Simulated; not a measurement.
Field-gradient calculation, with input and output: Al16N15O (part 1 of 2)

Al16N15O (defect cell, 32 atoms in the cell), computed with DFT, PBE, plane waves, PAW, spin-polarised.

Figures and captions count atoms from 1; the log counts them from 0 in places.

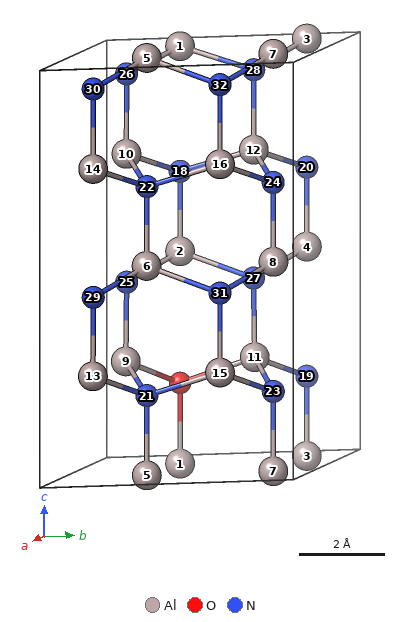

The structure as given in the input (ball-and-stick view of the cell of the calculation, seen slightly off an axis; atoms are numbered from 1 in the order of the input).

**Key numbers**

| quantity | value |
| --- | --- |
| outcome | converged |
| electrons treated | 129 |
| free energy | −14968.7966 eV |
| Fermi energy | 12.107 eV |
| net moment of the cell | 0.00 μB |
| integrated absolute moment | 0.00 μB |
| pressure | 5.61 GPa |
| field gradient V_zz (10²¹ V/m²) | Al 3.53, Al 0.38, Al 0.61, Al 0.30, Al 0.61, Al 0.30, Al 0.61, Al 0.30 (the first 8 of 32 sites) |
| largest force (length of the vector) | 0.005 eV/Å |
| hardware | 4 threads of Arm Neoverse V2, 24 GiB of memory available, shared host |
| wall time | 21 s (CPU time 82 s) |
| peak memory | 1.1 GiB |

**Notes**

Settings chosen away from the usual ones: scf.mixing.preconditioner = "resta". The program warns: some starting moments were not kept; the structure was made exactly symmetric.

**Input file**
```yaml
crystal:
  lattice:
    - [6.226, 0.0, 0.0]
    - [-3.113, 5.391874164, 0.0]
    - [0.0, 0.0, 9.962]
  atoms:
    - { symbol: Al, position: [0.1672084798, 0.3337326601, -0.0087929449] }
    - { symbol: Al, position: [0.1672207322, 0.3337392993, 0.4999056984] }
    - { symbol: Al, position: [0.1664395993, 0.8333477122, -0.0004674397] }
    - { symbol: Al, position: [0.1676123766, 0.8339322823, 0.5011968935] }
    - { symbol: Al, position: [0.6675970361, 0.3345056044, -0.0004647593] }
    - { symbol: Al, position: [0.6670171554, 0.3333371148, 0.5011969412] }
    - { symbol: Al, position: [0.6675969947, 0.8333474997, -0.0004675905] }
    - { symbol: Al, position: [0.6670171044, 0.8339326534, 0.5011959638] }
    - { symbol: Al, position: [0.3367952982, 0.1641553555, 0.2518183505] }
    - { symbol: Al, position: [0.3346697949, 0.1662796441, 0.7489476101] }
    - { symbol: Al, position: [0.3367996165, 0.6729011844, 0.2518157984] }
    - { symbol: Al, position: [0.3346708697, 0.6686443509, 0.7489468097] }
    - { symbol: Al, position: [0.8280631193, 0.1641580078, 0.2518169945] }
    - { symbol: Al, position: [0.8323055857, 0.1662789282, 0.7489470095] }
    - { symbol: Al, position: [0.8338790326, 0.6670661029, 0.2513368572] }
    - { symbol: Al, position: [0.83388331, 0.6670675556, 0.7503664059] }
    - { symbol: O, position: [0.1672218004, 0.3337409525, 0.1844742319], spin: 1.0 }
    - { symbol: "N", position: [0.1672164154, 0.3337355614, 0.6914706725] }
    - { symbol: "N", position: [0.1664842826, 0.8333691196, 0.190570195] }
    - { symbol: "N", position: [0.1659732074, 0.8331127658, 0.6913488527] }
    - { symbol: "N", position: [0.6675815349, 0.3344639711, 0.1905719252] }
    - { symbol: "N", position: [0.6678367149, 0.3349774565, 0.6913494187] }
    - { symbol: "N", position: [0.6675825656, 0.8333708256, 0.1905701606] }
    - { symbol: "N", position: [0.6678368578, 0.8331115382, 0.6913476609] }
    - { symbol: "N", position: [0.3339732953, 0.1669757337, 0.4412810662] }
    - { symbol: "N", position: [0.3344715691, 0.1664760698, 0.9404255744] }
    - { symbol: "N", position: [0.3339739893, 0.6672519698, 0.4412771613] }
    - { symbol: "N", position: [0.3344709916, 0.6682517618, 0.9404245462] }
    - { symbol: "N", position: [0.8337029271, 0.1669782066, 0.4412811927] }
    - { symbol: "N", position: [0.8326908473, 0.1664742398, 0.9404251221] }
    - { symbol: "N", position: [0.8338826015, 0.6670677263, 0.4416372682] }
    - { symbol: "N", position: [0.8338768213, 0.6670654872, 0.9412009838] }
magnetization:
  spin_polarized: true
kpoints:
  mp_grid: { grid: [4, 4, 2] }
scf:
  occupations: { method: fermi_dirac, width: 0.01 }
  mixing: { preconditioner: resta }
hamiltonian:
  xc: pbe
  pseudopotentials: { kind: paw }
output:
  forces: true
  stress: true
  populations: true
  efg:
    quadrupole_moments_barn: { Al: 0.1466, O: -0.02558, "N": 0.02044 }
    contact_densities: true
```

Run as:
```bash
dft run input.yaml --threads 4 --pin off --max-ram 8192MiB --backend cpu --events-out ev --progress --plain --runs-dir out
```

**The program's output**
```
Warning: the atoms were moved onto the symmetric positions of the space group found under crystal.symmetry.tolerance 1.0e-5 (fractional; no operation is sought that the atoms, as they stand in a round, miss by more than twice it, and no atom is moved by as much as it), and the run uses the moved positions. Before a round's move an operation carried an atom to 7.90e-5 Å from where it should land, the largest such distance. Atom 10 (counting from 0) moved farthest, by 4.04e-5 Å; the longest move in fractions of the cell, of whichever atom, is 0.89 of the tolerance, in 1 round. To run the atoms as typed, lower crystal.symmetry.tolerance until the operations that they miss are no longer found, or set crystal.symmetry.detect: false (a key that needs symmetry detection or time reversal refuses this as the deck is read). The positions used, in the order of the run's atom list: position: [0.16721518313229167, 0.33373487524895834, -0.0087929449]; position: [0.16721518313229167, 0.33373487524895834, 0.4999056984]; position: [0.166443349765625, 0.833348958565625, -0.00046659650000002934]; position: [0.167612120065625, 0.833933343715625, 0.5011965995]; position: [0.667601099815625, 0.33450670861562504, -0.0004665964999999841]; position: [0.667016714665625, 0.33333793831562497, 0.5011965995]; position: [0.667601099815625, 0.833348958565625, -0.00046659649999998657]; position: [0.667016714665625, 0.833933343715625, 0.5011965995]; position: [0.33679485109895835, 0.16415520728229166, 0.2518170478]; position: [0.33467000246562495, 0.166280055915625, 0.7489471431]; position: [0.33679485109895835, 0.6728942111822916, 0.2518170478]; position: [0.33467000246562495, 0.668644513915625, 0.7489471431]; position: [0.8280558471989583, 0.16415520728229166, 0.2518170478]; position: [0.832305544465625, 0.166280055915625, 0.7489471431]; position: [0.8338818497989583, 0.6670682085822917, 0.2513368572]; position: [0.8338818497989583, 0.6670682085822917, 0.7503664059]; position: [0.16721518313229167, 0.33373487524895834, 0.1844742319]; position: [0.16721518313229167, 0.33373487524895834, 0.6914706725]; position: [0.166484706965625, 0.833369637165625, 0.19057076026666667]; position: [0.16597199356562498, 0.8331132804656249, 0.6913486441]; position: [0.667580421215625, 0.334465351415625, 0.19057076026666667]; position: [0.667836777915625, 0.33497806481562503, 0.6913486441]; position: [0.667580421215625, 0.833369637165625, 0.19057076026666667]; position: [0.667836777915625, 0.8331132804656249, 0.6913486441]; position: [0.333972950515625, 0.16697710786562503, 0.44127980673333334]; position: [0.33447458543229164, 0.16647547294895837, 0.9404250809]; position: [0.333972950515625, 0.667250410015625, 0.44127980673333334]; position: [0.33447458543229164, 0.6682536798489583, 0.9404250809]; position: [0.833699648365625, 0.16697710786562503, 0.44127980673333334]; position: [0.8326963785322916, 0.16647547294895837, 0.9404250809]; position: [0.8338818497989583, 0.6670682085822917, 0.4416372682]; position: [0.8338818497989583, 0.6670682085822917, 0.9412009838]; The lattice was moved too: crystal.lattice keeps the space group found at crystal.symmetry.tolerance 1.0e-5 only nearly: the operation that it misses by the most changes a squared length by the fraction 1.22e-11. The run uses the lattice that is a stretch of the typed one, with no rotation, onto the one that keeps every operation to a double's rounding (on a very oblique basis the stretch itself rounds by more); the deck's lattice vector that moved farthest moved by 2.20e-11 Å. To run the lattice as typed, set crystal.symmetry.detect: false, as for the atoms. crystal.lattice made exact, in Å and degrees: [[6.226000000021988, 0.0, 0.0], [-3.113000000010994, 5.391874163980957, 0.0], [0.0, 0.0, 9.962]]. Pasted over the deck's crystal.lattice, beside positions in fractional coordinates, it runs the same cell (given as lengths and angles, that cell in the form's own orientation, a rigid turn of the misfit's size from the one run here, for which a checkpoint.post_process_only pass over this run's state can be refused: where this run relaxes nothing, give such a pass this deck's own crystal.lattice, as typed; behind a relaxation, as crystal.lattice, the state's own cell, identity.cell in its checkpoint.json), and a matrix so pasted ends this notice, except on a very skew basis of the lattice, where the rounding of the pasted numbers themselves can read as a misfit: the cell is then moved again, and that move is told again. The lattice as run is in this notice's lattice.as_run_ang field (Run.prep()["deck_notices"] in Python, the deck_notice line of an events file, deck_notices of dft run --dry-run=json, or deck_notices in record.json in the deck's checkpoint.write directory).
Engine: dft, aarch64-unknown-linux-gnu
Pseudopotentials: kind: paw
Pseudopotential: Al, paw, valence charge 3, recommended cutoff 420 eV (normal), Al.paw
Pseudopotential: O, paw, valence charge 6, recommended cutoff 420 eV (normal), O.paw
Pseudopotential: N, paw, valence charge 5, recommended cutoff 420 eV (normal), N.paw
Functional definition: PBE
  parameter kappa = 0.804
  parameter beta = 0.06672455060314922
  exchange = pbe_x(kappa = kappa, mu = beta*pi^2/3)
  correlation = pbe_c(beta = beta)
Crystal: 32 atoms, lattice volume = 334.422 Å³
Basis set: ecut = 420 eV, 6537 PW (Γ), exchange–correlation on 90×90×144 points (8 copies of the dense FFT grid, shifted against one another)
Bands: 97, of which v1, the nominal top of the filled ones, is band 65 counted from 1 (64 counted from 0)
Symmetry: 6 space group operations
Space group: P3m1 (ITA 156), of the structure as read, at distance tolerance 6.9e-5 Å
Magnetic group: BNS 156.49 (UNI 1279), of the structure as read, at distance tolerance 6.9e-5 Å
k-points: 8 of 32 (time reversal used)
Non-local potential: Al, projectors of the file, l = 0: 2, l = 1: 2, l = 2: 1
Non-local potential: O, projectors of the file, l = 0: 2, l = 1: 2, l = 2: 1
Non-local potential: N, projectors of the file, l = 0: 2, l = 1: 2, l = 2: 1
PAW form: soft (Blöchl's): semilocal exchange-correlation on the pseudo side does not see the compensation charge
PAW one-centre angular grid: Al, 110 points (default); XC on 64 Gauss nodes
PAW one-centre angular grid: O, 110 points (default); XC on 64 Gauss nodes
PAW one-centre angular grid: N, 110 points (default); XC on 64 Gauss nodes
Initial density: superposition of atomic densities (chi_scale 0.1, normalization cell, long waves kept (reshape's long-wave potential 0.32 eV rms))
Starting moments: Σ|m| = 1 μB on 1 of 32 sites
Initial wavefunctions: pseudopotential atomic-orbital guess
Functional: x = pbe(κ = 0.804, μ = 0.2195149727645171), c = pbe(β = 0.06672455060314922)
SCF iter   1: F=—  HF=-14993.409672 eV  |F-HF|=—  |Δ(HF+E_count)|=         —  Δρ=7.33e-2 (↑7.33e-2 ↓7.12e-2)  dr2=8.71e1  dr2_m=5.82e-1  M=0.062 μB ∫|m|=0.273 μB  β_m=0.30  ethr=3.10e-3  ⟨swp⟩=6.2  Hψ=6547  notcnv=0  defer=142
preconditioner: resta → Resta (q_TF=auto, 2.328 Å⁻¹)  ε∞=3.6, the Penn estimate 3.5866085659382048  [insulator: Δε(μ)=0.236 eV  Ē_g=14.340 eV  σ=0.010 eV  W_gap=0.67  ℏωp=23.1 eV]
spin=Collinear: Resta preconditioning applied to the charge; magnetization (m = ρ↑ − ρ↓) channel mixes plain (no charge-response kernel on spin).
SCF iter   2: F=—  HF=-14973.851945 eV  |F-HF|=—  |Δ(HF+E_count)|=    1.96e1  Δρ=3.45e-2 (↑3.39e-2 ↓3.45e-2)  dr2=1.92e1  dr2_m=3.42e-1  M=0.047 μB ∫|m|=0.187 μB  β_m=0.30  ethr=3.10e-3  ⟨swp⟩=3.0  Hψ=3028  notcnv=0  defer=398
SCF iter   3: F=—  HF=-14969.034588 eV  |F-HF|=—  |Δ(HF+E_count)|=    4.82e0  Δρ=1.96e-2 (↑1.84e-2 ↓1.96e-2)  dr2=2.12e0  dr2_m=2.01e-1  M=0.000 μB ∫|m|=0.157 μB  β_m=0.30  ethr=3.10e-3  ⟨swp⟩=3.2  Hψ=2854  notcnv=0  defer=398
SCF iter   4: F=—  HF=-14968.727672 eV  |F-HF|=—  |Δ(HF+E_count)|=   3.07e-1  Δρ=8.43e-3 (↑8.43e-3 ↓6.41e-3)  dr2=1.53e-1  dr2_m=1.15e-1  M=0.000 μB ∫|m|=0.116 μB  β_m=0.30  ethr=1.64e-3  ⟨swp⟩=2.4  Hψ=2097  notcnv=0  defer=394
SCF iter   5: F=—  HF=-14968.766564 eV  |F-HF|=—  |Δ(HF+E_count)|=   3.89e-2  Δρ=5.14e-3 (↑5.14e-3 ↓4.47e-3)  dr2=1.27e-2  dr2_m=6.57e-2  M=0.000 μB ∫|m|=0.090 μB  β_m=0.30  ethr=1.19e-4  ⟨swp⟩=3.2  Hψ=2028  notcnv=0  defer=394
SCF iter   6: F=—  HF=-14968.779477 eV  |F-HF|=—  |Δ(HF+E_count)|=   1.29e-2  Δρ=3.67e-3 (↑3.50e-3 ↓3.67e-3)  dr2=4.46e-3  dr2_m=3.75e-2  M=0.000 μB ∫|m|=0.071 μB  β_m=0.30  ethr=9.85e-6  ⟨swp⟩=2.9  Hψ=1938  notcnv=0  defer=394
SCF iter   7: F=—  HF=-14968.789433 eV  |F-HF|=—  |Δ(HF+E_count)|=   9.96e-3  Δρ=2.69e-3 (↑2.69e-3 ↓2.62e-3)  dr2=4.86e-4  dr2_m=2.16e-2  M=0.000 μB ∫|m|=0.056 μB  β_m=0.30  ethr=3.45e-6  ⟨swp⟩=3.0  Hψ=2386  notcnv=0  defer=394
Mixer restart at iter 7: flushing history
spin-set hold released at iteration 7 (site moments contracting): the magnetisation degrees of freedom join the quasi-Newton model from the next iteration; the mixer history was flushed
SCF iter   8: F=—  HF=-14968.793342 eV  |F-HF|=—  |Δ(HF+E_count)|=   3.91e-3  Δρ=2.02e-3 (↑2.02e-3 ↓2.02e-3)  dr2=2.29e-4  dr2_m=1.25e-2  M=0.000 μB ∫|m|=0.044 μB  β_m=0.65  ethr=3.76e-7  ⟨swp⟩=2.0  Hψ=2304  notcnv=0  defer=394
SCF iter   9: F=—  HF=-14968.798767 eV  |F-HF|=—  |Δ(HF+E_count)|=   5.43e-3  Δρ=1.61e-4 (↑1.61e-4 ↓6.80e-5)  dr2=7.30e-5  dr2_m=2.56e-5  M=-0.000 μB ∫|m|=0.005 μB  β_m=0.64  ethr=1.77e-7  ⟨swp⟩=3.0  Hψ=3330  notcnv=0  defer=394
SCF iter  10: F=—  HF=-14968.796551 eV  |F-HF|=—  |Δ(HF+E_count)|=   2.22e-3  Δρ=6.65e-5 (↑3.92e-5 ↓6.65e-5)  dr2=9.22e-6  dr2_m=6.53e-6  M=-0.000 μB ∫|m|=0.002 μB  β_m=0.67  ethr=5.66e-8  ⟨swp⟩=2.0  Hψ=2458  notcnv=0  defer=394
SCF iter  11: F=—  HF=-14968.796560 eV  |F-HF|=—  |Δ(HF+E_count)|=   9.22e-6  Δρ=2.04e-5 (↑2.04e-5 ↓1.89e-5)  dr2=2.97e-7  dr2_m=1.11e-6  M=-0.000 μB ∫|m|=0.001 μB  β_m=0.83  ethr=7.15e-9  ⟨swp⟩=2.0  Hψ=1976  notcnv=0  defer=394
SCF iter  12: F=—  HF=-14968.796562 eV  |F-HF|=—  |Δ(HF+E_count)|=   2.22e-6  Δρ=4.40e-6 (↑3.73e-6 ↓4.40e-6)  dr2=1.25e-7  dr2_m=2.12e-8  M=-0.000 μB ∫|m|=0.000 μB  β_m=0.69  ethr=7.75e-11  ⟨swp⟩=20.9  Hψ=10957  notcnv=0
SCF iter  13: F=—  HF=-14968.796562 eV  |F-HF|=—  |Δ(HF+E_count)|=   1.73e-8  Δρ=6.03e-7 (↑6.03e-7 ↓5.89e-7)  dr2=3.38e-9  dr2_m=4.75e-10  M=0.000 μB ∫|m|=0.000 μB  β_m=0.84  ethr=7.75e-11  ⟨swp⟩=3.1  Hψ=3737  notcnv=0
SCF iter  14: F=-14968.796562 eV  HF=-14968.796562 eV  |F-HF|=8.00e-11  |Δ(HF+E_count)|=   5.62e-9  Δρ=1.73e-7 (↑1.61e-7 ↓1.73e-7)  dr2=2.84e-10  dr2_m=2.70e-11  M=-0.000 μB ∫|m|=0.000 μB  ethr=2.62e-12  ⟨swp⟩=2.6  Hψ=2854  notcnv=0
SCF 1 converged in 14 iterations: F = -14968.796562 eV  dr2 = 2.84e-10
  greatest PAW one-centre occupation: 0.875 electrons in one spin orbital (limit 2), on the O atom at site 16 (counted from 0), in its partial waves of l = 0
```

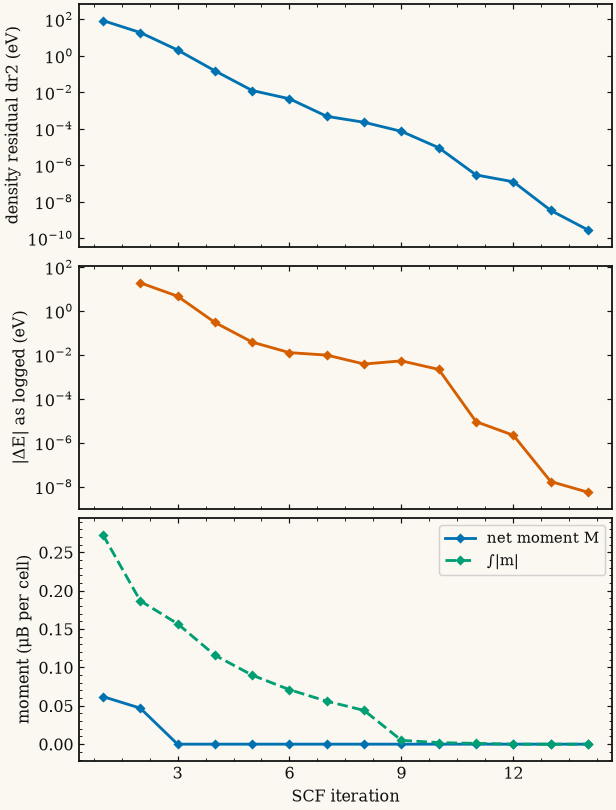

Convergence of the self-consistent field: density residual dr2, size of the energy change and magnetic moment against the SCF iteration. The residual falls at every step. The net moment stays at 0.0 μB per cell, and ∫|m| falls to zero.

```
WARN: the starting moments were not kept: the SCF closed with an absolute magnetisation of 1.7e-5 μB, where they sum to 1 μB in size (1 site). That is at most 0.1 of that sum. Measured as dr2_m measures the in/out step, that magnetisation stands 1.0e-11 eV from none, at or under the dr2_threshold of 1.0e-7 eV: it is no larger than a step whose dr2_m would equal this threshold. The system may hold no moment; this SCF shows only that its start led to no more than that. To try another start: raise the starting moments (crystal.atoms[].spin, magnetization.per_species, magnetization.initial_magnetization, or on a non-collinear deck that types none of these the spinor_matrix: blocks that start its atoms; where the total moment is fixed, keep their sum and leave initial_magnetization as it is; typed ones take the place of any that the run laid by itself, positive ones on a crystal's lanthanoids without a Hubbard term where scf.initial_density.shell_occupations: [] is typed) or, if the notice of its spin-set hold's release reads "site moments contracting" or "site moments show no strong build", lengthen the hold (scf.mixing.spin_hold: { on: { confirm: 4 } }). Each may lead to a state that holds a moment. A second SCF, from the converged charge density, with the starting moments and any scf.initial_density.shell_occupations laid on it anew, would have followed, and was not run: the deck does not ask for one (magnetization.retry_lost_moments is false, the default). To let it run, set magnetization.retry_lost_moments: true and run the deck again, where that key's refused combinations let it; where memory then withholds it, that run's warning says so.
SCF converged after 14 iterations
Magnetization: -0.0000 μB (64.5000 up, 64.5000 down)
Absolute magnetization: 0.0000 μB (∫|ρ↑−ρ↓|, with the PAW one-centre terms)
Spin contamination: 0.0000 ħ² per cell (⟨S²⟩ above its minimum at these occupations)
Per-site moments (μB) at R_I (Å): [(-1.5821408744457364e-8, 0.7727302248401724), (7.982065904874365e-8, 0.7799284238119318), (4.272174326824275e-8, 0.7775379177780599), (8.210554073476631e-8, 0.7805876099405988), (4.272174328970461e-8, 0.7775379177780597), (8.210554075845983e-8, 0.7805876099405988), (4.272174326499366e-8, 0.7775379177780594), (8.210554072774859e-8, 0.780587609940599), (-7.628587014760074e-8, 0.777676627287111), (-2.2263536525116674e-8, 0.7779146819912497), (-7.628587019631106e-8, 0.7776766272871105), (-2.2263536577492327e-8, 0.7779146819912494), (-7.628587016138432e-8, 0.7776766272871106), (-2.2263536537539792e-8, 0.7779146819912494), (6.459566774914368e-8, 0.7807661750019955), (5.008305456084728e-8, 0.7774146464494297), (1.3133576363078715e-7, 0.7941976413036604), (1.114043302788145e-8, 0.7814374932686172), (-2.4019361965601493e-7, 0.7776766272871105), (-4.2010327067916874e-8, 0.7774146464494303), (-2.4019361962942625e-7, 0.7776766272871106), (-4.201032704210328e-8, 0.7774146464494303), (-2.401936196694697e-7, 0.777676627287111), (-4.2010327083057085e-8, 0.7774146464494297), (-6.948167022016347e-7, 0.7786652373458472), (-6.660896465515611e-8, 0.7727302248401724), (-6.948167021787848e-7, 0.7786652373458472), (-6.660896463824228e-8, 0.7727302248401724), (-6.948167021435795e-7, 0.7786652373458472), (-6.660896460844886e-8, 0.7727302248401726), (-2.8627633544258862e-8, 0.7815753573059195), (-3.882937539109379e-8, 0.7775379177780594)]
Free energy (F): -14968.796562 eV
Harris-Foulkes:  -14968.796562 eV  (|F-HF|=8.00e-11)
Internal energy: -14968.796549 eV  (E = F + TS)
E sigma→0 (E₀):  -14968.796556 eV
Entropy (-TS):   -0.000013 eV (-0.000 meV/atom)
Fermi energy:    12.107137 eV
--- Per-component energies (eV) ---
  E_band       = 230.348151
  E_kinetic    = 2597.446811
  E_local      = -3754.345684  (includes V_loc(G=0)·N_el)
  E_nonlocal   = 890.402220
  E_hartree    = 1315.872786
  E_xc         = -1643.943099
  E_vxc        = -1746.424596  (∫ρ·V_xc dr)
  E_paw        = -9552.867607  (= ΣΔE_a)
  E_vpaw       = -388.479923  (= ΣTr[D̂ρ^β])
  E_aug_tail   = 0.003880  (compensation charges beyond the density's cutoff)
  E_ewald      = -4821.365857
  E_smearing   = -0.000013  (= −TS)
  E_closure    = 0.000000  (closes the sum)
  Σ components = -14968.796562   (vs F -14968.796562, Δ=0.00e0)
```
